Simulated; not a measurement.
## ZrO2 (P2_1/c): the host for defect calculations

Before any defect goes in: ZrO2 (P2_1/c) at rest, and how it screens a charge.

Calculated with an electronic-structure code; plane-wave PAW DFT, r2SCAN; relaxation of the host's cell and atoms; PAW set soft_1, in the first sound run; inputs show where later runs differ.

### Step 1. The structure

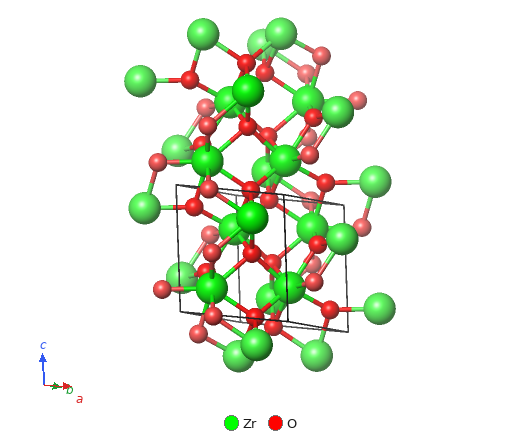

Start, viewed from a free direction; zirconium green, oxygen red. 1×1×2 cells are drawn. Some periodic images of atoms are drawn too.

### Step 2. Host cell relaxation

Lattice and positions are set free, within the symmetry that the program keeps.

cell/input.yaml reads:

```yaml
crystal:
  lattice:
    - [5.1539878, 0.0, 0.0]
    - [0.0, 5.2281087, 0.0]
    - [-0.873866, 0.0, 5.2575678]
  atoms:
    - { symbol: Zr, position: [0.72369083, 0.95785343, 0.79040241] }
    - { symbol: Zr, position: [0.72369083, 0.54214657, 0.29040241] }
    - { symbol: Zr, position: [0.27630917, 0.45785343, 0.70959759] }
    - { symbol: Zr, position: [0.27630917, 0.04214657, 0.20959759] }
    - { symbol: O, position: [0.0692086, 0.16628806, 0.84382813] }
    - { symbol: O, position: [0.0692086, 0.33371194, 0.34382813] }
    - { symbol: O, position: [0.55069697, 0.25742044, 0.02139567] }
    - { symbol: O, position: [0.44930303, 0.75742044, 0.47860433] }
    - { symbol: O, position: [0.55069697, 0.24257956, 0.52139567] }
    - { symbol: O, position: [0.44930303, 0.74257956, 0.97860433] }
    - { symbol: O, position: [0.9307914, 0.66628806, 0.65617187] }
    - { symbol: O, position: [0.9307914, 0.83371194, 0.15617187] }
basis:
  ecutwfc: 500
  xc_grid: 2
hamiltonian:
  xc: r2scan
  pseudopotentials: { kind: paw, paw: { folder: soft_1 } }
kpoints:
  mp_grid: { grid: [6, 6, 5] }
scf:
  occupations: { method: fixed }
  max_iter: 100
relax:
  f_tol: 0.005
  max_steps: 60
  cell: {}
output:
  forces: true
  stress: true
checkpoint:
  write: "../cell.run"
  compress: false
  write_wavefunctions: false
  write_every: 100000
```

Launch:

```console
$ dft run input.yaml --threads 32 --pin off --max-ram 56524MiB --backend cuda --events-out ev --progress --plain --runs-dir out --max-vram 78GiB
```

Numbers of over 12 decimals in the logs are rounded to 6 here.

The program printed:

```text
Engine: dft, aarch64-unknown-linux-gnu
[...]
Pseudopotential: Zr, paw, valence charge 12, recommended cutoff 500 eV (meta_gga), soft_1/Zr.paw
Pseudopotential: O, paw, valence charge 6, recommended cutoff 500 eV (meta_gga), soft_1/O.paw
Functional definition: r2SCAN
[...]
Crystal: 12 atoms, lattice volume = 141.668 Å³
Basis set: ecut = 500 eV, 3631 PW (Γ), exchange–correlation on 80×80×80 points (8 copies of the dense FFT grid, shifted against one another)
Bands: 60, of which v1, the nominal top of the filled ones, is band 48 counted from 1 (47 counted from 0)
[...]
Space group: P21/c (ITA 14), of the structure as read, at distance tolerance 5.2e-5 Å
k-points: 64 of 180
[...]
relax step   1: F+E_penalty+E_count = -21353.03293169 eV  Δ(F+E_penalty+E_count) = +0.000e0 eV  max|allowed force component| = 2.516e-2 eV/Å  Δτ_max = 0.0000 Å  P = -0.207 GPa  Ω = 141.668 Å³  (9 SCF  [...]
[...]
Crystal: 12 atoms, lattice volume = 141.556 Å³
[...]
SCF iter   1: F=—  HF=-21353.033038 eV  |F-HF|=—  |Δ(HF+E_count)|=         —  Δρ=3.10e-4  dr2=7.87e-5  dr2_τ=1.22e-3  ethr=8.34e-8  ⟨swp⟩=2.0  Hψ=12735  notcnv=0  defer=321
automatic band count: iteration 1 solves 56 bands in place of 60: the levels show a gap, and the empty bands left out lie too high to hold charge; the band table lists the bands solved (type scf.n_ext [...]
[...]
SCF 5 converged in 4 iterations: F = -21353.033269 eV  dr2 = 2.18e-11
relax step   5: F+E_penalty+E_count = -21353.03326857 eV  Δ(F+E_penalty+E_count) = +5.061e-5 eV  max|allowed force component| = 4.790e-3 eV/Å  Δτ_max = 0.0000 Å  P = -0.008 GPa  Ω = 141.595 Å³  stress [...]
[...]
SCF converged after 4 iterations
[...]
--- Stress (GPa, compression-positive) ---
        0.002619       0.000000       0.009734
        0.000000      -0.022861       0.000000
        0.009735       0.000000      -0.004262
  P = ⅓ Tr σ = -0.0082 GPa (-0.082 kbar)
--- Band table (eV; the first three rows and the last of 64) ---
[...]
--- Relaxed structure (4 steps of the walk, 4 accepted, 1 SCFs on fresh bases) ---
[...]
```

Run time: 6.8 s. Hardware: 1 × NVIDIA GB200 with 32 threads of Arm Neoverse V2, shared host; peak memory 1.1 GiB.

Little changed from the start: no atom moved by 0.005 Å and no cell edge by 0.1 %.

This step gave:

| Item | Value |
| --- | --- |
| pressure | -0.008168 GPa |

### Step 3. Dielectric tensors of the host

The response to a uniform electric field gives the electronic dielectric tensor.

This step: plane-wave PAW DFPT, PBEsol; dielectric tensors, Born charges and zone-centre modes of the host; PAW set soft_1.

eps/input.yaml reads:

```yaml
crystal:
  lattice:
    - [5.1522434742, 0.0, 0.001764101]
    - [0.0, 5.2270185328, 0.0]
    - [-0.8717706928, 0.0, 5.2574176663]
  atoms:
    - { symbol: Zr, position: [0.7238562944, 0.9578882596, 0.7902402178] }
    - { symbol: Zr, position: [0.7238562944, 0.5421117404, 0.2902402178] }
    - { symbol: Zr, position: [0.2761437056, 0.4578882596, 0.7097597822] }
    - { symbol: Zr, position: [0.2761437056, 0.0421117404, 0.2097597822] }
    - { symbol: O, position: [0.0692047823, 0.1663111091, 0.8440248159] }
    - { symbol: O, position: [0.0692047823, 0.3336888909, 0.3440248159] }
    - { symbol: O, position: [0.5503968326, 0.2573720312, 0.022093127] }
    - { symbol: O, position: [0.4496031674, 0.7573720312, 0.477906873] }
    - { symbol: O, position: [0.5503968326, 0.2426279688, 0.522093127] }
    - { symbol: O, position: [0.4496031674, 0.7426279688, 0.977906873] }
    - { symbol: O, position: [0.9307952177, 0.6663111091, 0.6559751841] }
    - { symbol: O, position: [0.9307952177, 0.8336888909, 0.1559751841] }
basis:
  ecutwfc: 420
hamiltonian:
  xc: pbesol
  pseudopotentials: { kind: paw, paw: { folder: soft_1 }, xc_functional: pbe }
kpoints:
  mp_grid: { grid: [5, 5, 5] }
scf:
  occupations: { method: fixed }
  max_iter: 100
phonons:
  method: dfpt
  dielectric: true
  rigid_motions: translations
```

The program printed:

```text
[...]
Crystal: 12 atoms, lattice volume = 141.595 Å³
Basis set: ecut = 420 eV, 2767 PW (Γ), exchange–correlation on 72×72×72 points (8 copies of the dense FFT grid, shifted against one another)
Bands: 60, of which v1, the nominal top of the filled ones, is band 48 counted from 1 (47 counted from 0)
[...]
k-points: 63 of 125 (irreducible under 1 space group operation, time reversal used)
[...]
SCF iter   1: F=—  HF=-21023.577322 eV  |F-HF|=—  |Δ(HF+E_count)|=         —  Δρ=5.12e-2  dr2=3.31e0  ethr=3.10e-3  ⟨swp⟩=4.4  Hψ=12356  notcnv=0  defer=515
[...]
SCF iter   2: F=—  HF=-21023.318455 eV  |F-HF|=—  |Δ(HF+E_count)|=   2.59e-1  Δρ=3.02e-2  dr2=1.11e0  ethr=3.10e-3  ⟨swp⟩=2.0  Hψ=4488  notcnv=0  defer=615
[...]
SCF iter  11: F=-21023.196602 eV  HF=-21023.196602 eV  |F-HF|=3.27e-11  |Δ(HF+E_count)|=  5.64e-10  Δρ=1.82e-7  dr2=5.16e-11  ethr=1.00e-12  ⟨swp⟩=16.7  Hψ=24045  notcnv=0
SCF 1 converged in 11 iterations: F = -21023.196602 eV  dr2 = 5.16e-11
[...]
SCF 1 converged in 5 iterations: F = -21022.978120 eV  dr2 = 2.94e-8
[...]
SCF converged after 11 iterations
[...]
```

Elapsed: 22 s, on 1 × NVIDIA GB200 with 32 threads; peak memory 3.3 GiB.

The column dr2 measures how far the density is from self-consistency, as an energy; F and HF (Harris–Foulkes) agree once it is small.

Electronic dielectric tensor:

```
5.41 0.00 0.17
0.00 5.46 0.00
0.17 0.00 5.06
```

Static dielectric tensor:

```
24.57  0.00  1.56
 0.00 22.75  0.00
 1.56  0.00 17.91
```

The principal values of the electronic dielectric tensor are 4.99, 5.46 and 5.47. The principal values of the static dielectric tensor are 17.56, 22.75 and 24.92.

### Step 4. Primitive cell on a dense mesh

A dense mesh gives the host's converged energy, against which the supercell's sampling is tested.

This step: plane-wave PAW DFT, r2SCAN; single point of the host's primitive cell on a dense mesh; PAW set soft_1.

dense/input.yaml, as its differences from eps/input.yaml of step 3:

```diff
@@ -19,14 +19,11 @@
 basis:
-  ecutwfc: 420
+  ecutwfc: 500
+  xc_grid: 2
 hamiltonian:
-  xc: pbesol
-  pseudopotentials: { kind: paw, paw: { folder: soft_1 }, xc_functional: pbe }
+  xc: r2scan
+  pseudopotentials: { kind: paw, paw: { folder: soft_1 } }
 kpoints:
-  mp_grid: { grid: [5, 5, 5] }
+  mp_grid: { grid: [6, 6, 5] }
 scf:
-  occupations: { method: fixed }
-  max_iter: 100
-phonons:
-  method: dfpt
-  dielectric: true
-  rigid_motions: translations
+  occupations: { method: fermi_dirac, width: 0.01 }
+  max_iter: 80
```

The program printed:

```text
[...]
Crystal: 12 atoms, lattice volume = 141.595 Å³
Basis set: ecut = 500 eV, 3631 PW (Γ), exchange–correlation on 80×80×80 points (8 copies of the dense FFT grid, shifted against one another)
Bands: 60, of which v1, the nominal top of the filled ones, is band 48 counted from 1 (47 counted from 0)
[...]
k-points: 64 of 180
[...]
SCF iter   2: F=—  HF=-21352.701916 eV  |F-HF|=—  |Δ(HF+E_count)|=   1.96e-1  Δρ=3.59e-2  dr2=1.25e0  dr2_τ=1.76e-1  ethr=3.10e-3  ⟨swp⟩=2.0  Hψ=6758  notcnv=0  defer=448
[...]
SCF iter   8: F=—  HF=-21353.033268 eV  |F-HF|=—  |Δ(HF+E_count)|=   5.19e-5  Δρ=1.62e-5  dr2=3.88e-7  dr2_τ=2.41e-8  ethr=6.25e-9  ⟨swp⟩=3.0  Hψ=6925  notcnv=0  defer=128
SCF iter   9: F=-21353.033269 eV  HF=-21353.033269 eV  |F-HF|=8.88e-10  |Δ(HF+E_count)|=   1.51e-7  Δρ=2.46e-6  dr2=8.96e-9  dr2_τ=7.13e-10  ethr=1.47e-10  ⟨swp⟩=3.0  Hψ=8081  notcnv=0
SCF 1 converged in 9 iterations: F = -21353.033269 eV  dr2 = 8.96e-9
[...]
SCF converged after 9 iterations
Free energy (F): -21353.033269 eV
[...]
Fermi energy:    12.105012 eV
[...]
```

Elapsed: 1.7 s, on 1 × NVIDIA GB200 with 32 threads; peak memory 1.1 GiB; 4 s of CPU time.

### Step 5. Self-consistent run

This step: plane-wave PAW DFT, r2SCAN; single point of the defect-free supercell, a test of its k-points; PAW set soft_1.

System of this step: ZrO2 (P2_1/c). The cell holds 96 atoms: 32 Zr and 64 O. Its edges and angles: a = 10.304 Å, b = 10.454 Å, c = 10.658 Å, α = 90.0°, β = 99.4°, γ = 90.0°.

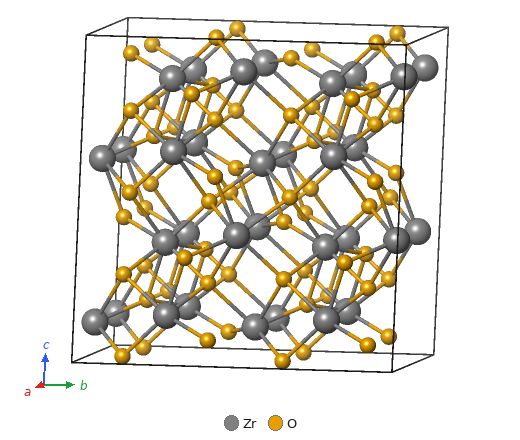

The cell of this step (zirconium grey, oxygen orange).

pristine.sampling/input.yaml reads:

```yaml
crystal:
  lattice:
    - [10.3044869485, 0.0, 0.003528202]
    - [0.0, 10.4540370656, 0.0]
    - [-1.7435413857, 0.0, 10.5148353325]
  atoms:
    - { symbol: Zr, position: [0.3619281472, 0.4789441298, 0.3951201089] }
    - { symbol: Zr, position: [0.3619281472, 0.2710558702, 0.1451201089] }
    - { symbol: Zr, position: [0.1380718528, 0.2289441298, 0.3548798911] }
    - { symbol: Zr, position: [0.1380718528, 0.0210558702, 0.1048798911] }
    - { symbol: O, position: [0.0346023912, 0.0831555546, 0.422012408] }
    - { symbol: O, position: [0.0346023912, 0.1668444454, 0.172012408] }
    - { symbol: O, position: [0.2751984163, 0.1286860156, 0.0110465635] }
    - { symbol: O, position: [0.2248015837, 0.3786860156, 0.2389534365] }
    - { symbol: O, position: [0.2751984163, 0.1213139844, 0.2610465635] }
    - { symbol: O, position: [0.2248015837, 0.3713139844, 0.4889534365] }
    - { symbol: O, position: [0.4653976088, 0.3331555546, 0.327987592] }
    - { symbol: O, position: [0.4653976088, 0.4168444454, 0.077987592] }
    - { symbol: Zr, position: [0.3619281472, 0.4789441298, 0.8951201089] }
    - { symbol: Zr, position: [0.3619281472, 0.2710558702, 0.6451201089] }
    - { symbol: Zr, position: [0.1380718528, 0.2289441298, 0.8548798911] }
    - { symbol: Zr, position: [0.1380718528, 0.0210558702, 0.6048798911] }
    - { symbol: O, position: [0.0346023912, 0.0831555546, 0.922012408] }
    - { symbol: O, position: [0.0346023912, 0.1668444454, 0.672012408] }
    - { symbol: O, position: [0.2751984163, 0.1286860156, 0.5110465635] }
    - { symbol: O, position: [0.2248015837, 0.3786860156, 0.7389534365] }
    - { symbol: O, position: [0.2751984163, 0.1213139844, 0.7610465635] }
    - { symbol: O, position: [0.2248015837, 0.3713139844, 0.9889534365] }
    - { symbol: O, position: [0.4653976088, 0.3331555546, 0.827987592] }
    - { symbol: O, position: [0.4653976088, 0.4168444454, 0.577987592] }
    - { symbol: Zr, position: [0.3619281472, 0.9789441298, 0.3951201089] }
    - { symbol: Zr, position: [0.3619281472, 0.7710558702, 0.1451201089] }
    - { symbol: Zr, position: [0.1380718528, 0.7289441298, 0.3548798911] }
    - { symbol: Zr, position: [0.1380718528, 0.5210558702, 0.1048798911] }
    - { symbol: O, position: [0.0346023912, 0.5831555546, 0.422012408] }
    - { symbol: O, position: [0.0346023912, 0.6668444454, 0.172012408] }
[... 60 atom lines left out ...]
    - { symbol: O, position: [0.7751984163, 0.6286860156, 0.5110465635] }
    - { symbol: O, position: [0.7248015837, 0.8786860156, 0.7389534365] }
    - { symbol: O, position: [0.7751984163, 0.6213139844, 0.7610465635] }
    - { symbol: O, position: [0.7248015837, 0.8713139844, 0.9889534365] }
    - { symbol: O, position: [0.9653976088, 0.8331555546, 0.827987592] }
    - { symbol: O, position: [0.9653976088, 0.9168444454, 0.577987592] }
basis:
  ecutwfc: 500
  xc_grid: 2
hamiltonian:
  xc: r2scan
  pseudopotentials: { kind: paw, paw: { folder: soft_1 } }
kpoints:
  mp_grid: { grid: [1, 1, 1], shift: [0.25, 0.25, 0.25] }
scf:
  occupations: { method: fermi_dirac, width: 0.01 }
  max_iter: 80
```

The program printed:

```text
[...]
Crystal: 96 atoms, lattice volume = 1132.759 Å³
Basis set: ecut = 500 eV, 28759 PW (Γ), exchange–correlation on 160×160×160 points (8 copies of the dense FFT grid, shifted against one another)
Bands: 480, of which v1, the nominal top of the filled ones, is band 384 counted from 1 (383 counted from 0)
[...]
k-points: 1
[...]
SCF iter   2: F=—  HF=-170821.601019 eV  |F-HF|=—  |Δ(HF+E_count)|=    1.54e0  Δρ=3.59e-2  dr2=1.00e1  dr2_τ=1.42e0  ethr=3.10e-3  ⟨swp⟩=2.0  Hψ=809  notcnv=0  defer=92
[...]
SCF iter   8: F=—  HF=-170824.277696 eV  |F-HF|=—  |Δ(HF+E_count)|=   1.41e-3  Δρ=1.54e-5  dr2=2.76e-6  dr2_τ=1.63e-7  ethr=6.57e-9  ⟨swp⟩=3.0  Hψ=829  notcnv=0  defer=55
SCF iter   9: F=-170824.277697 eV  HF=-170824.277697 eV  |F-HF|=6.87e-8  |Δ(HF+E_count)|=   1.15e-6  Δρ=3.90e-6  dr2=1.55e-7  dr2_τ=1.40e-8  ethr=1.30e-10  ⟨swp⟩=3.0  Hψ=1023  notcnv=0
SCF 1 converged in 9 iterations: F = -170824.277697 eV  dr2 = 1.55e-7
[...]
SCF converged after 9 iterations
Free energy (F): -170824.277697 eV
[...]
Fermi energy:    12.112220 eV
[...]
```

The job ended after 1.9 s (1 × NVIDIA GB200 with 32 threads; peak memory 1.5 GiB).

This step gave:

```
energy over dense mesh : -1.20e-4 eV/atom
```

### Step 6. Defect free supercell relaxed from its symmetric sites

This cell, the one that will hold the defects, is built from the relaxed host. Its coarser k-points can move the atoms a little, so it is relaxed from the symmetric sites, as the reference for the test of stability.

This step: plane-wave PAW DFT, r2SCAN; relaxation of the defect-free supercell from its symmetric sites; PAW set soft_1.

pristine.symmetric/input.yaml, as its differences from pristine.sampling/input.yaml of step 5:

```diff
@@ -54 +54,12 @@
   max_iter: 80
+output:
+  forces: true
+relax:
+  f_tol: 0.01
+  max_steps: 60
+  escape_saddle: false
+checkpoint:
+  write: "../pristine.symmetric.run"
+  compress: false
+  write_wavefunctions: false
+  write_every: 100000
```

The program printed:

```text
[...]
Crystal: 96 atoms, lattice volume = 1132.759 Å³
Basis set: ecut = 500 eV, 28759 PW (Γ), exchange–correlation on 160×160×160 points (8 copies of the dense FFT grid, shifted against one another)
Bands: 480, of which v1, the nominal top of the filled ones, is band 384 counted from 1 (383 counted from 0)
[...]
k-points: 1
[...]
SCF iter   9: F=-170824.277697 eV  HF=-170824.277697 eV  |F-HF|=6.22e-8  |Δ(HF+E_count)|=   1.16e-6  Δρ=3.79e-6  dr2=1.47e-7  dr2_τ=1.30e-8  ethr=3.26e-10  ⟨swp⟩=4.0  Hψ=1258  notcnv=0
SCF 1 converged in 9 iterations: F = -170824.277697 eV  dr2 = 1.47e-7
[...]
relax step   1: F+E_penalty+E_count = -170824.27769692 eV  Δ(F+E_penalty+E_count) = +0.000e0 eV  max|allowed force component| = 7.003e-3 eV/Å  Δτ_max = 0.0000 Å  (9 SCF iters, dr2 threshold 2.50e-6 eV [...]
[...]
SCF iter   1: F=—  HF=-170824.277697 eV  |F-HF|=—  |Δ(HF+E_count)|=         —  Δρ=3.80e-6  dr2=1.48e-7  dr2_τ=1.33e-8  ethr=1.87e-11  ⟨swp⟩=1.0  Hψ=1032  notcnv=0  defer=55
[...]
relax step   2: F+E_penalty+E_count = -170824.27769692 eV  Δ(F+E_penalty+E_count) = -1.019e-9 eV  max|allowed force component| = 7.015e-3 eV/Å  Δτ_max = 0.0000 Å  (2 SCF iters, accepted)
[...]
SCF 3 converged in 2 iterations: F = -170824.277697 eV  dr2 = 9.44e-9
SCF converged after 2 iterations
[...]
```

The job ended after 3 s (1 × NVIDIA GB200 with 32 threads; peak memory 1.5 GiB; 7.2 s of CPU time).

Hardly anything moved in the relaxation; the energy changed by under 0.2 meV an atom.

### Step 7. Defect free supercell relaxed from displaced atoms

This step: plane-wave PAW DFT, r2SCAN; relaxation of the defect-free supercell from random displacements, a test of the host's stability; PAW set soft_1.

pristine.rattled/input.yaml, as its differences from pristine.symmetric/input.yaml of step 6:

```diff
@@ -58,6 +58,6 @@
   f_tol: 0.01
-  max_steps: 60
-  escape_saddle: false
+  max_steps: 120
+  random_displacement: { amplitude: 0.08, seed: 2577 }
 checkpoint:
-  write: "../pristine.symmetric.run"
+  write: "../pristine.rattled.run"
   compress: false
```

The program printed:

```text
[...]
Crystal: 96 atoms, lattice volume = 1132.759 Å³
Basis set: ecut = 500 eV, 28759 PW (Γ), exchange–correlation on 160×160×160 points (8 copies of the dense FFT grid, shifted against one another)
Bands: 480, of which v1, the nominal top of the filled ones, is band 384 counted from 1 (383 counted from 0)
[...]
k-points: 1
[...]
SCF 1 converged in 9 iterations: F = -170819.354056 eV  dr2 = 1.14e-6
[...]
relax step   1: F+E_penalty+E_count = -170819.35405610 eV  Δ(F+E_penalty+E_count) = +0.000e0 eV  max|allowed force component| = 2.743e0 eV/Å  Δτ_max = 0.0000 Å  (9 SCF iters, dr2 threshold 2.50e-6 eV, [...]
[...]
relax step   5: F+E_penalty+E_count = -170824.27789492 eV  Δ(F+E_penalty+E_count) = -2.963e-8 eV  max|allowed force component| = 6.564e-3 eV/Å  Δτ_max = 0.0000 Å  (2 SCF iters, accepted)
[...]
SCF 6 converged in 2 iterations: F = -170824.277895 eV  dr2 = 2.01e-8
SCF converged after 2 iterations
[...]
```

The job ended after 6.1 s (1 × NVIDIA GB200 with 32 threads; peak memory 1.5 GiB).

The steps of the relaxation:

| step | energy less that of the first step (eV) | largest force component (eV/Å) |
| --- | --- | --- |
| 1 | 0.0000 | 2.7427 |
| 2 | -3.0201 | 2.3855 |
| 3 | -4.9166 | 0.0872 |
| 4 | -4.9238 | 0.0066 |
| 5 | -4.9238 | 0.0066 |

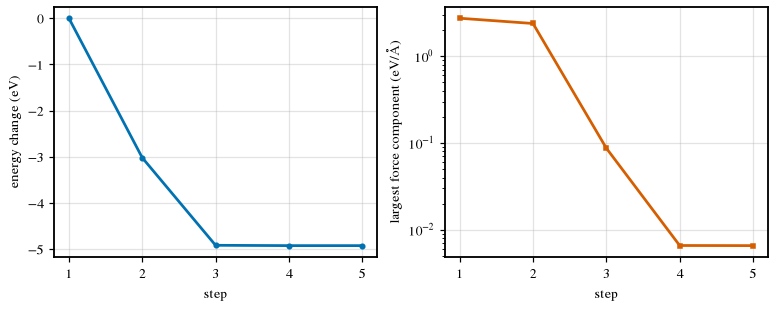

Energy and largest force along the relaxation.

The relaxation ends 51 meV an atom lower than the displaced start, with a largest force component of 0.0066 eV/Å.

### Step 8. Results

```
primitive cell vectors, lengths                                      : 5.152, 5.227, 5.329 Å
electronic dielectric constant                                       : principal values (4.99, 5.46, 5.47)
static dielectric constant                                           : principal values (17.56, 22.75, 24.92)
gap on the k-mesh of the response run (PBEsol)                       : 3.62 eV
supercell relaxed in its symmetry less the displaced and relaxed one : 0.000 eV
energy an atom at one point at (¼, ¼, ¼) less that on the dense mesh : 0.000 eV
```

In words: Step 7: The energy fell by 4.924 eV from the randomly displaced start; against the sites as typed, O11 ends farthest off, by 0.01 Å, once the mean shift is taken out. The displaced cell ends within 0.01 eV of the symmetric one relaxed in its symmetry, so no lower structure shows in this supercell. The k-mesh can miss the band edges, so this gap is an upper bound at this level. All at zero temperature.

[Logs are printed without paths, hosts, clocks, repeated set-up lines and the standing remarks that a program may print on its own settings, such as how far it seeks lower states.]

[Hosts, paths, dates, database ids (printed as entryN), source tags and the programs' standing remarks are cut or masked in the printed files.]

[Runs of the host that timed out are not shown.]

[For some hosts the program warned that the k-mesh of the response run may be too coarse for force constants and the static dielectric constant; such warnings are not always shown.]
